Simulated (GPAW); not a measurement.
# How CdI2 absorbs and reflects light

Aim: the dielectric function of CdI2, and the optical constants that follow from it. The cell comes from an older database entry, whose edges can differ from later determinations, mostly by under a per cent.

Program: GPAW 26.7.0. Level of theory: DFT, PBE, plane-wave PAW (GPAW data sets), scalar-relativistic, RPA, optical limit. Results are calculated unless marked as measured.

## (1) Set-up

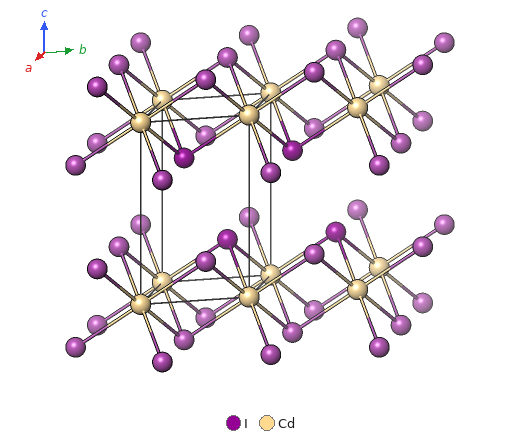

The starting structure, seen slightly off an axis (iodine purple, cadmium orange). 1×2×1 cells are drawn. Some periodic images of atoms are drawn too.

## (2) Ground state

The self-consistent density comes first; it also tells whether there is a gap, which decides the occupations and the need for a Drude term.

This step: DFT, PBE, plane-wave PAW (GPAW data sets), scalar-relativistic, ground state (GPAW 26.7.0).

gs.py

```python
from ase import Atoms
from ase.dft.bandgap import bandgap
from gpaw import GPAW, PW, FermiDirac

atoms = Atoms(['I', 'I', 'Cd'],
              cell=[[4.244000000000, 0.000000000000, 0.000000000000],
                    [-2.122000000000, 3.675411813700, 0.000000000000],
                    [0.000000000000, 0.000000000000, 6.859000000000]],
              scaled_positions=[[0.666666666700, 0.333333333300, 0.750800000000],
                                [0.333333333300, 0.666666666700, 0.249200000000],
                                [0.000000000000, 0.000000000000, 0.000000000000]],
              pbc=[True, True, True])
atoms.calc = GPAW(mode=PW(500), xc='PBE', kpts={'size': (6, 6, 4), 'gamma': True},
                  occupations=FermiDirac(0.05), maxiter=150, txt='gs.txt')
print('energy (eV)', atoms.get_potential_energy())
print('Fermi level (eV)', atoms.calc.get_fermi_level())
print('valence electrons', atoms.calc.get_number_of_electrons())
print('gap (eV)', bandgap(atoms.calc, output=None)[0])
print('direct gap (eV)', bandgap(atoms.calc, direct=True, output=None)[0])
atoms.calc.write('gs.gpw')
```

The run is started by

```console
$ OMP_NUM_THREADS=1 python gs.py
```

Numbers of over 12 decimals in the logs are rounded to 6 here.

Log:

```text
__  _  _
 | _ |_)|_||  |
 |__||  | ||/\| - 26.7.0

Versions:
  Python: 3.12.14
  ASE:    3.29.0
  Numpy:  2.5.5
  Scipy:  1.18.1
  Libxc:  7.0.0

Input parameters:
  mode=PW(ecut=500.0),
  kpts=MonkhorstPack(size=(6, 6, 4), gamma=True),
  maxiter=150,
  occupations=Occupations(name='fermi-dirac', width=0.05, fixmagmom=False),
  xc=XC(name='PBE')

Diagonalizing LCAO Hamiltonian
Converting LCAO to pw mode

             I

         I

       Cd

Atoms  # Å, Bohr magnetons
|   | symbol |         x |        y |        z |    initial magnetic moments |
| 0 |      I |  2.122000 | 1.225137 | 5.149737 | ( 0.0000,  0.0000,  0.0000) |
| 1 |      I | -0.000000 | 2.450275 | 1.709263 | ( 0.0000,  0.0000,  0.0000) |
| 2 |     Cd |  0.000000 | 0.000000 | 0.000000 | ( 0.0000,  0.0000,  0.0000) |

Unit cell  # Å
| periodic |         x |        y |        z |  lengths |     angles |
|      yes |  4.244000 | 0.000000 | 0.000000 | 4.244000 |  90.000000 |
|      yes | -2.122000 | 3.675412 | 0.000000 | 4.244000 |  90.000000 |
|      yes |  0.000000 | 0.000000 | 6.859000 | 6.859000 | 120.000000 |

Number of symmetries: 12
Symmetry operations  # r_c * U_cc + t_c -> r_c
|    | kind |            matrix            |
|  0 |  σ   |  1, 1, 0,  0,-1, 0,  0, 0, 1 |
|  1 |  S6  |  1, 1, 0, -1, 0, 0,  0, 0,-1 |
|  2 |  E   |  1, 0, 0,  0, 1, 0,  0, 0, 1 |
|  3 |  C2  |  1, 0, 0, -1,-1, 0,  0, 0,-1 |
|  4 |  C2  |  0, 1, 0,  1, 0, 0,  0, 0,-1 |
|  5 |  C3  |  0, 1, 0, -1,-1, 0,  0, 0, 1 |
|  6 |  S6  |  0,-1, 0,  1, 1, 0,  0, 0,-1 |
|  7 |  σ   |  0,-1, 0, -1, 0, 0,  0, 0, 1 |
|  8 |  σ   | -1, 0, 0,  1, 1, 0,  0, 0, 1 |
|  9 |  i   | -1, 0, 0,  0,-1, 0,  0, 0,-1 |
| 10 |  C3  | -1,-1, 0,  1, 0, 0,  0, 0, 1 |
| 11 |  C2  | -1,-1, 0,  0, 1, 0,  0, 0,-1 |

BZ-sampling:
  Number of BZ points: 144
  Number of IBZ points: 24

  Monkhorst-Pack size: [6, 6, 4]
  Monkhorst-Pack shift: [0.083333, 0.083333, 0.125]

K-points  # in reciprocal-cell coordinates
|     |                                coordinates |     weight |
|   0 | (  0.00000000,   0.00000000,   0.00000000) | 0.00694444 |
|   1 | (  0.00000000,   0.00000000,   0.25000000) | 0.01388889 |
|   2 | (  0.00000000,   0.00000000,   0.50000000) | 0.00694444 |
|   3 | (  0.16666667,   0.00000000,  -0.25000000) | 0.04166667 |
|   4 | (  0.16666667,   0.00000000,   0.00000000) | 0.04166667 |
|   5 | (  0.16666667,   0.00000000,   0.25000000) | 0.04166667 |
|   6 | (  0.16666667,   0.00000000,   0.50000000) | 0.04166667 |
|   7 | (  0.33333333,  -0.16666667,   0.00000000) | 0.04166667 |
|   8 | (  0.33333333,  -0.16666667,   0.25000000) | 0.08333333 |
|   9 | (  0.33333333,  -0.16666667,   0.50000000) | 0.04166667 |
| ... |                                            |            |
|  23 | (  0.50000000,   0.50000000,   0.50000000) | 0.02083333 |

Plane wave coefficients: 2738
Cutoff: 500.0 eV

Spin-components: 1 (collinear spins)
Bands:           17
Projectors:      16
Spin-degeneracy: 2
Datatype:        complex128

Parallelization:
  kpt:    1
  domain: 1
  band:   1

Density:
  Valence electrons: 26.0
  Components: 1
  Grid points: [24 24 36]
  Charge: 0.0  # |e|

Potential:
  Grid points: [24 24 36]

species:
  I:
    name:    Iodine
    id:
    Z:       53.0
    valence: 7
    core:    46
    charge:  0.0  # [|e|]
    compensation charges:
      type: gauss
      rc: 0.37  # [Å]
      lmax: 2
    cutoffs:
      filter: 2.06  # [Å]
      core: 2.90  # [Å]
    projectors
    | kind |    occ | energy [eV] | rcut [Å] |
    |   5s |  2.000 |     -17.382 |    1.164 |
    |   5p |  5.000 |      -7.088 |    1.164 |
    |    s |        |       9.829 |    1.164 |
    |    p |        |      20.123 |    1.164 |
    |    d |        |       0.000 |    1.164 |

    Using partial waves for I as LCAO basis

  Cd:
    name:    Cadmium
    id:
    Z:       48.0
    valence: 12
    core:    36
    charge:  0.0  # [|e|]
    compensation charges:
      type: gauss
      rc: 0.38  # [Å]
      lmax: 2
    cutoffs:
      filter: 2.12  # [Å]
      core: 2.62  # [Å]
    projectors
    | kind |    occ | energy [eV] | rcut [Å] |
    |   5s |  2.000 |      -5.655 |    1.191 |
    |   5p |  0.000 |      -1.186 |    1.228 |
    |   4d | 10.000 |     -11.739 |    1.164 |
    |    s |        |      21.556 |    1.191 |
    |    p |        |      26.026 |    1.228 |
    |    d |        |      15.473 |    1.164 |

    Using partial waves for Cd as LCAO basis

Reference energy: -539254.709669  # eV

eigensolver:
  PPCG
  Converge bands: occupied
  niter=2

density mixing:
  MSR1-Mixer
  Pratt-step length: 0.05
  Maximum mixing coefficient: 0.75
  Old densities: 10
  SVD Regularization: 0.005
  Good broyden scale: 1.0
  Trust region scale: 1.0
  Backstep threshold: 4.0
  History deletion threshold: 6.0
  Fourier metric: weight=20.0, sigma=0.015

occupation numbers:
  Fermi-Dirac:
    width: 0.0500  # eV

poisson solver:
  ecut: 4000.0  # eV

xc functional:
  name: PBE with 2 nearest neighbor stencil

convergence criteria:
- Maximum [total energy] change in last 3 cyles: 0.0005 eV / valence electron
- Maximum integral of absolute [dens]ity change: 0.0001 electrons / valence electron
- Maximum integral of absolute [eigenst]ate change: 4e-08 eV^2 / valence electron
maximum number of iterations: 150

SCF iterations
|iter     |      energy | eigst |  dens |
|iter:   1||   -5.962716 | -0.81 |       |
|iter:   2||   -5.883174 | -2.57 | -1.32 |
|iter:   3||   -5.640538 | -1.50 | -1.36 |
|iter:   4||   -5.638031 | -3.42 | -1.88 |
|iter:   5||   -5.638089c| -3.94 | -2.43 |
|iter:   6||   -5.638117c| -5.76 | -3.07 |
|iter:   7||   -5.638120c| -6.69 | -3.66 |
|iter:   8||   -5.638120c| -7.66c| -4.11c|

Converged in 8 steps
SCF loop duration: 13.269 s (1.659 s/step)
Energy contributions relative to reference atoms: (reference = -539254.709669)

Energy contributions:
  Kinetic:          24.749066
  Coulomb:         -22.006734
  Zero:              0.026627
  External:          0.000000
  Xc:               -8.407080
  Entropy:          -0.000000
  Spinorbit:         0.000000
  ----------------------------
  Free energy:      -5.638120
  Extrapolated:     -5.638120

dipole moment: (-6.938787, -12.018332, -22.428436)  # |e|*Ang

Fermi level: 4.261
Eigenvalues  # (at kpt = [0.000, 0.000, 0.000])
| band index |      eig [eV] | occ [0-2] |
|          0 |        -9.208 |     2.000 |
|        ... |               |           |
|          5 |        -4.433 |     2.000 |
|          6 |        -4.433 |     2.000 |
|          7 |        -0.840 |     2.000 |
|          8 |         2.578 |     2.000 |
|          9 |         2.578 |     2.000 |
|         10 |         2.745 |     2.000 |
|         11 |         2.745 |     2.000 |
|         12 |         2.758 |     2.000 |
|         13 |         5.396 |     0.000 |
|         14 |         7.359 |     0.000 |
|         15 |         9.255 |     0.000 |
|         16 |         9.255 |     0.000 |

Gap: 2.404 eV
Transition (v -> c):
  (s=0, k=2, n=12, [0.00, 0.00, 0.50]) -> (s=0, k=23, n=13, [0.50, 0.50, 0.50])
Direct/indirect transitions are different
Direct gap: 2.638 eV
Transition at: (s=0, k=0, n=12, [0.00, 0.00, 0.00])

--- standard output ---
energy (eV) -5.638120
Fermi level (eV) 4.261320
valence electrons 26.0
gap (eV) 2.404470
direct gap (eV) 2.637856
```

It took 15 s on 1 thread of Arm Neoverse V2, shared host; peak memory 0.18 GiB.

Numbers from this step:

| Item | Value |
| --- | --- |
| energy | -5.638 eV |
| Fermi energy | 4.261 eV |
| gap on the k-mesh | 2.404 eV |
| direct gap on the mesh | 2.638 eV |
| electrons | 26 |

There is a gap, 2.40 eV on this mesh (points off the mesh can give less), so no carriers' term is needed.

## (3) Bands for the response

At the fixed density, many empty bands are solved on the mesh of the response, since the spectrum sums over them.

This step: DFT, PBE, plane-wave PAW (GPAW data sets), scalar-relativistic, bands at fixed density (GPAW 26.7.0).

nscf.py

```python
from ase.dft.bandgap import bandgap
from gpaw import GPAW, FermiDirac

calc = GPAW('gs.gpw').fixed_density(kpts={'size': (9, 9, 5), 'gamma': True}, nbands=67, convergence={'bands': 61},
                                    occupations=FermiDirac(0.001), txt='nscf.txt')
print('gap (eV)', bandgap(calc, output=None)[0])
print('direct gap (eV)', bandgap(calc, direct=True, output=None)[0])
print('top band over the Fermi level (eV)', min(calc.get_eigenvalues(kpt=k)[60] for k in range(len(calc.get_ibz_k_points()))) - calc.get_fermi_level())
calc.write('full.gpw', mode='all')
```

The run is started by

```console
$ OMP_NUM_THREADS=1 python nscf.py
```

Log:

```text
Diagonalizing LCAO Hamiltonian
Converting LCAO to pw mode
convergence criteria:
- Maximum integral of absolute [eigenst]ate change: 4e-08 eV^2 / valence electron
maximum number of iterations: 150

SCF iterations
|iter     |      energy | eigst |  dens |
|iter:   1||             | +3.76 |       |
|iter:   2||             | +2.47 |       |
|iter:   3||             | +1.37 |       |
|iter:   4||             | +0.17 |       |
|iter:   5||             | -0.69 |       |
|iter:   6||             | -1.46 |       |
|iter:   7||             | -2.05 |       |
|iter:   8||             | -2.68 |       |
|iter:   9||             | -3.24 |       |
|iter:  10||             | -3.83 |       |
|iter:  11||             | -4.35 |       |
|iter:  12||             | -4.89 |       |
|iter:  13||             | -5.39 |       |
|iter:  14||             | -5.89 |       |
|iter:  15||             | -6.23 |       |
|iter:  16||             | -6.63 |       |
|iter:  17||             | -6.93 |       |
|iter:  18||             | -7.21 |       |
|iter:  19||             | -7.49c|       |
SCF steps: 19
  __  _  _
 | _ |_)|_||  |
 |__||  | ||/\| - 26.7.0

Versions:
  Python: 3.12.14
  ASE:    3.29.0
  Numpy:  2.5.5
  Scipy:  1.18.1
  Libxc:  7.0.0

Input parameters:
  mode=PW(ecut=500.0),
  convergence={'bands': 61},
  gpts=array([24, 24, 36]),
  kpts=MonkhorstPack(size=(9, 9, 5), gamma=True),
  maxiter=150,
  nbands=67,
  occupations=Occupations(name='fermi-dirac', width=0.001, fixmagmom=False),
  parallel={},
  xc=XC(name='PBE')

--- standard output ---
gap (eV) 2.364864
direct gap (eV) 2.637856
top band over the Fermi level (eV) 28.380040
```

Wall time 3.9 min (1 thread); peak memory 0.34 GiB.

This step gave:

```
gap on the k-mesh : 2.365 eV
```

## (4) Dielectric function, RPA

Transitions between filled and empty bands, summed over the zone, give the optical response, so mesh, band count and broadening shape it.

The induced potential is part of this response.

This step: DFT, PBE, plane-wave PAW (GPAW data sets), scalar-relativistic, RPA, optical limit (GPAW 26.7.0).

df.py

```python
from gpaw.response.df import DielectricFunction

df = DielectricFunction('full.gpw', frequencies={'type': 'nonlinear', 'domega0': 0.03, 'omega2': 8},
                        ecut=50,
                        eta=0.15,
                        nbands=61,
                        txt='df.txt')
for direction in ['x', 'z']:
    df.get_dielectric_function(xc='RPA', direction=direction, filename=f'df_{direction}.csv')
```

The run is started by

```console
$ OMP_NUM_THREADS=1 python df.py
```

Log:

```text
Using integrator: PointIntegrator
NonLinearFrequencyDescriptor(from 0.000 to 45.181 eV, 452 points)
Nonperiodic BCs:  [False False False]
Using integrator: PointIntegrator
NonLinearFrequencyDescriptor(from 0.000 to 45.181 eV, 452 points)
Nonperiodic BCs:  [False False False]

Calculating chi0 body with:
    Ground state adapter containing:
    Number of spins: 1
    Number of kpoints: 405
    Number of irreducible kpoints: 50
    Number of completely occupied states: 13
    Number of partially occupied states: 13

    Linear response parametrization:
    q_c: [0.0, 0.0, 0.0]
    Number of frequency points: 452
    Planewave cutoff: 50.0
    Number of bands: 61
    Number of planewaves: 97
    Broadening (eta): 0.15

Integrating chi0 body.

Symmetries of q_c:
    Direct symmetries (Uq -> q): 12
    Indirect symmetries (TUq -> q): 0
In total 12 allowed symmetries.

50 groups of equivalent kpoints. 87.654321% reduction.

Integral kind: spectral function

Calculating chi0 optical extensions with:
    Ground state adapter containing:
    Number of spins: 1
    Number of kpoints: 405
    Number of irreducible kpoints: 50
    Number of completely occupied states: 13
    Number of partially occupied states: 13

    Linear response parametrization:
    Number of frequency points: 452
    Planewave cutoff: 50.0
    Number of bands: 61
    Number of planewaves: 97
    Broadening (eta): 0.15
Integrating chi0 head and wings.

Symmetries of q_c:
    Direct symmetries (Uq -> q): 12
    Indirect symmetries (TUq -> q): 0
In total 12 allowed symmetries.

50 groups of equivalent kpoints. 87.654321% reduction.

Integral kind: spectral function wings
```

Elapsed: 29 s, on 1 thread; peak memory 0.45 GiB.

Numbers from this step:

| Quantity | Value |
| --- | --- |
| electronic dielectric constant ε∞, mean over x, y and z (by symmetry where fewer were run) | 4.890 |
| main peak of Im epsilon, first axis | 5.872 eV |

Some rows of df_x.csv (energy; Re and Im without local fields; Re and Im with them):

```text
0.000000, 5.955177, 0.000000, 5.162573, 0.000000
0.429336, 5.990636, 0.025163, 5.191562, 0.020573
0.878195, 6.108595, 0.055112, 5.288016, 0.045076
1.347938, 6.340645, 0.096671, 5.477897, 0.079164
1.840057, 6.757813, 0.167702, 5.820027, 0.137895
2.356191, 7.562700, 0.351598, 6.485526, 0.294397
2.898142, 8.747377, 1.492500, 7.397262, 1.316991
3.467895, 9.988628, 3.969571, 8.205058, 3.133779
4.067647, 6.463873, 7.572258, 5.849292, 5.957265
4.699832, 3.961700, 6.160787, 3.789768, 5.447583
5.367152, 3.796517, 7.333741, 3.421926, 6.090425
6.072622, -0.094501, 6.759115, -0.211987, 6.237736
6.819608, -0.010266, 5.910273, 0.237671, 4.733130
7.611886, -0.284414, 5.145821, -0.054491, 4.149167
8.453705, -1.799672, 3.991783, -0.849233, 3.416278
9.349861, -1.035710, 2.963801, -0.213649, 2.300583
10.305790, -1.094083, 1.975541, -0.410285, 1.860208
11.327680, -0.809046, 1.402744, -0.342334, 1.470058
12.422601, -0.348601, 1.188130, -0.014448, 1.180373
13.598673, -0.170775, 1.011086, 0.035011, 0.920359
```

The Im ε has structure finer than the step of the table below, so its rows give means over 1 eV, whole bins alone (the curve runs from 0 to 14.0 eV). Peaks (eV: height): E ∥ x 4.6: 6.14, 5.9: 8.08; E ∥ z 3.5: 3.10, 6.0: 6.12, 8.7: 4.92.

Values under the direct gap are tails of Lorentzian lines. Im ε against photon energy; means over each step:

| photon energy (eV) | E ∥ x | E ∥ z |
| --- | --- | --- |
| 1 | 0.0548 | 0.0423 |
| 2 | 0.192 | 0.182 |
| 3 | 1.62 | 2.07 |
| 4 | 5.27 | 1.99 |
| 5 | 5.86 | 1.85 |
| 6 | 6.34 | 5.19 |
| 7 | 4.39 | 4.70 |
| 8 | 3.74 | 4.02 |
| 9 | 2.54 | 4.25 |
| 10 | 2.07 | 2.95 |
| 11 | 1.53 | 1.83 |
| 12 | 1.19 | 1.20 |
| 13 | 1.06 | 1.02 |

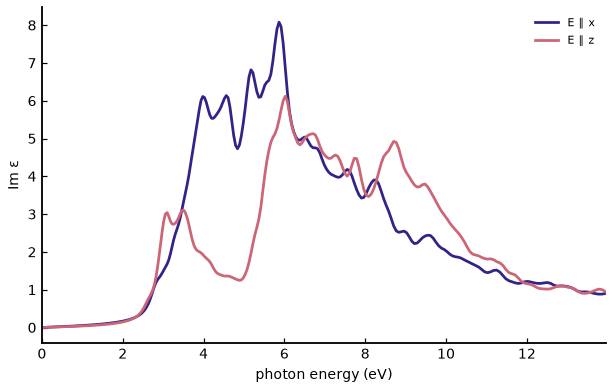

Im ε, plotted against photon energy.

Table of Re ε by photon energy:

| photon energy (eV) | E ∥ x | E ∥ z |
| --- | --- | --- |
| 0 | 5.16 | 4.34 |
| 1 | 5.33 | 4.47 |
| 2 | 5.98 | 5.00 |
| 3 | 7.54 | 6.21 |
| 4 | 6.39 | 3.75 |
| 5 | 5.16 | 5.46 |
| 6 | 0.0878 | 4.18 |
| 7 | 0.0619 | 1.85 |
| 8 | 0.120 | 1.05 |
| 9 | -0.541 | -0.168 |
| 10 | -0.502 | -0.897 |
| 11 | -0.305 | -0.581 |
| 12 | -0.0628 | -0.399 |
| 13 | -0.0369 | -0.0630 |

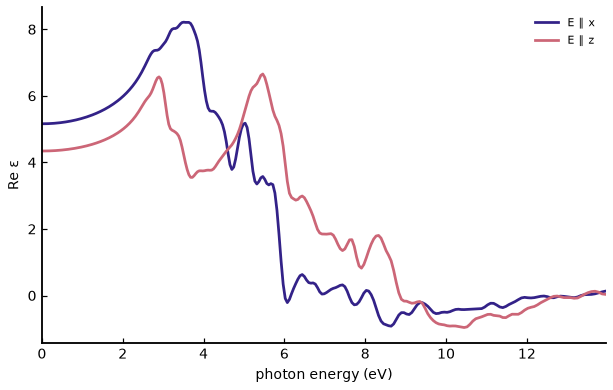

Re ε, plotted against photon energy.

The Im ε, E ∥ x has structure finer than the step of the table below, so its rows give means over 1 eV, whole bins alone (the curve runs from 0 to 14.0 eV). Peaks (eV: height): without local fields 4.0: 7.90, 5.8: 9.22; with local fields 4.6: 6.14, 5.9: 8.08.

Values under the direct gap are tails of Lorentzian lines. Table of Im ε, E ∥ x by photon energy; means over each step:

| photon energy (eV) | without local fields | with local fields |
| --- | --- | --- |
| 1 | 0.0669 | 0.0548 |
| 2 | 0.231 | 0.192 |
| 3 | 1.93 | 1.62 |
| 4 | 6.80 | 5.27 |
| 5 | 7.00 | 5.86 |
| 6 | 7.40 | 6.34 |
| 7 | 5.49 | 4.39 |
| 8 | 4.89 | 3.74 |
| 9 | 3.13 | 2.54 |
| 10 | 2.25 | 2.07 |
| 11 | 1.54 | 1.53 |
| 12 | 1.20 | 1.19 |
| 13 | 1.07 | 1.06 |

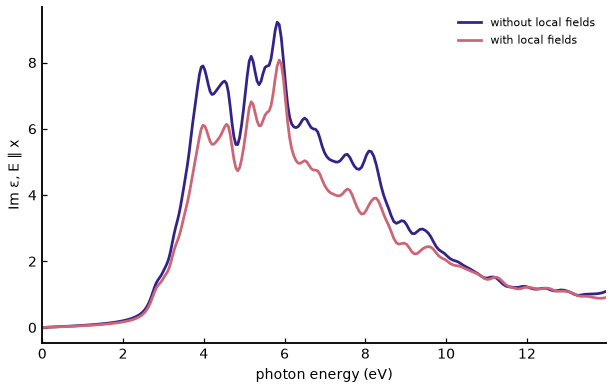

Im ε, E ∥ x, plotted against photon energy.

Table of refractive index n and extinction k by photon energy:

| photon energy (eV) | n, E ∥ x | k, E ∥ x | n, E ∥ z | k, E ∥ z |
| --- | --- | --- | --- | --- |
| 0 | 2.27 | 0 | 2.08 | 0 |
| 2 | 2.45 | 0.0344 | 2.24 | 0.0329 |
| 4 | 2.76 | 1.11 | 1.99 | 0.478 |
| 6 | 1.90 | 1.88 | 2.40 | 1.26 |
| 8 | 1.35 | 1.30 | 1.54 | 1.16 |
| 10 | 0.890 | 1.14 | 1.04 | 1.40 |
| 12 | 0.760 | 0.801 | 0.643 | 0.901 |

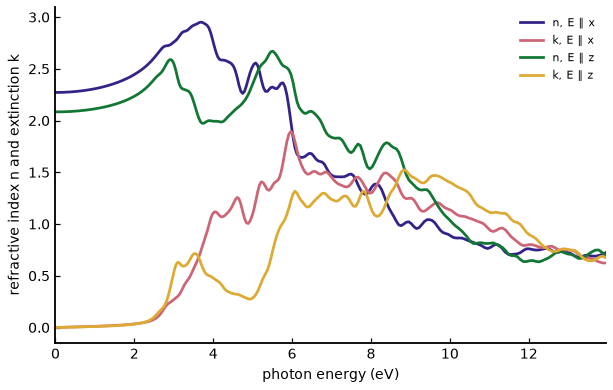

Refractive index n and extinction k, plotted against photon energy.

The reflectivity at normal incidence has structure finer than the step of the table below, so its rows give means over 1 eV, whole bins alone (the curve runs from 0 to 14.0 eV). Peaks (eV: height): E ∥ x 3.9: 28.4, 6.0: 36.5, 7.7: 29.0, 8.6: 32.5, 9.8: 27.6, 11.4: 24.9; E ∥ z 3.0: 20.9, 6.0: 27.2, 7.8: 24.6, 10.5: 33.3, 11.5: 30.6.

The reflectivity at normal incidence by photon energy; means over each step:

| photon energy (eV) | E ∥ x (%) | E ∥ z (%) |
| --- | --- | --- |
| 1 | 15.7 | 12.8 |
| 2 | 17.8 | 14.8 |
| 3 | 22.6 | 18.9 |
| 4 | 27.0 | 13.8 |
| 5 | 26.5 | 17.5 |
| 6 | 31.5 | 25.0 |
| 7 | 27.8 | 23.8 |
| 8 | 28.3 | 21.9 |
| 9 | 27.9 | 28.2 |
| 10 | 26.3 | 32.1 |
| 11 | 24.3 | 29.7 |
| 12 | 19.5 | 26.5 |
| 13 | 17.9 | 18.2 |

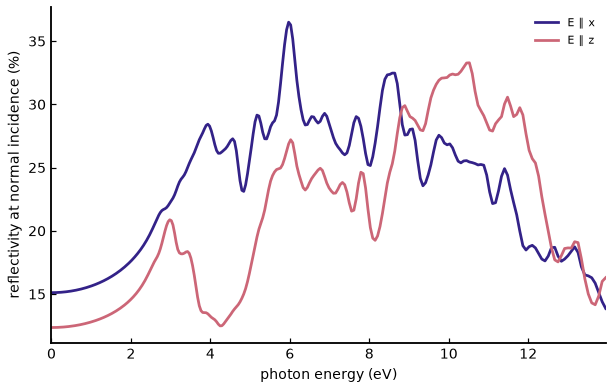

Reflectivity at normal incidence, plotted against photon energy.

Optical constants at common wavelengths, from n + ik = √ε:

| wavelength (nm) | n x | k x | R (%) x | 1/α x | n z | k z | R (%) z | 1/α z |
| --- | --- | --- | --- | --- | --- | --- | --- | --- |
| 1550 | 2.29 | 0.009 | 15.4 | 14 µm | 2.10 | 0.007 | 12.6 | 17 µm |
| 800 | 2.37 | 0.021 | 16.5 | 3.0 µm | 2.16 | 0.018 | 13.5 | 3.5 µm |
| 633 | 2.44 | 0.033 | 17.5 | 1.5 µm | 2.23 | 0.031 | 14.5 | 1.6 µm |
| 450 | 2.72 | 0.183 | 21.5 | 196 nm | 2.51 | 0.207 | 18.7 | 173 nm |
| 405 | 2.78 | 0.289 | 22.6 | 111 nm | 2.47 | 0.610 | 20.4 | 53 nm |
| 365 | 2.89 | 0.484 | 24.8 | 60 nm | 2.27 | 0.647 | 18.3 | 45 nm |
| 308 | 2.72 | 1.117 | 27.9 | 22 nm | 1.99 | 0.471 | 13.2 | 52 nm |

Below the direct gap, k and the depth come from the tails of the Lorentzian lines, not from transitions.

Rows near the edge hang on the gap, which this functional as a rule makes too small, and phonon-assisted absorption is left out.

At 1064 nm the birefringence n(z) − n(x) is -0.197: the crystal is uniaxial negative at this level.

## (5) Outcome

- electronic dielectric constant ε∞, mean over x, y and z (by symmetry where fewer were run) (RPA): 4.89
- main peak of Im epsilon, first axis: 5.87 eV

**Reading.** At this level (PBE, RPA) CdI2 has a mean ε∞ = 4.89 and n = 2.29 at 1550 nm (E ∥ x), and Im ε peaks at 5.9 eV (E ∥ x). On the mesh the gap is 2.36 eV and the least direct gap 2.64 eV, so on this mesh the band edges lie at different points. Local fields change the static value along x from 5.96 to 5.16 (-13 %). Distinct maxima of Im ε, read by a parabola through the highest points, lie at 3.99 eV (6.1), 4.56 eV (6.1), 5.18 eV (6.8) and 5.87 eV (8.1) for E ∥ x. The static values by axis are 5.16 (x), 4.34 (z). At 1064 nm the birefringence n(z) − n(x) is -0.197: the crystal is uniaxial negative at this level. Excitons and phonon-assisted transitions are missing; PBE gaps are as a rule too small, which pulls the onset down and ε∞ up. Spin-orbit coupling is left out although heavy atoms are present. The sum runs over mesh points, so small or evenly spaced maxima can still be ripples of the mesh. In this version of GPAW the matrix elements of the optical limit are incomplete, which can lower ε − 1 by up to a tenth where first-row anions or d states rule, and shift it by more in d metals.

[Machine, clock and banner lines and Python warnings are left out of the logs.]

[Logs are printed without paths, hosts, clocks, repeated set-up lines and the standing remarks that a program may print on its own settings, such as how far it seeks lower states.]

[Hosts, paths, dates, database ids (printed as entryN), source tags and the programs' standing remarks are cut or masked in the printed files.]
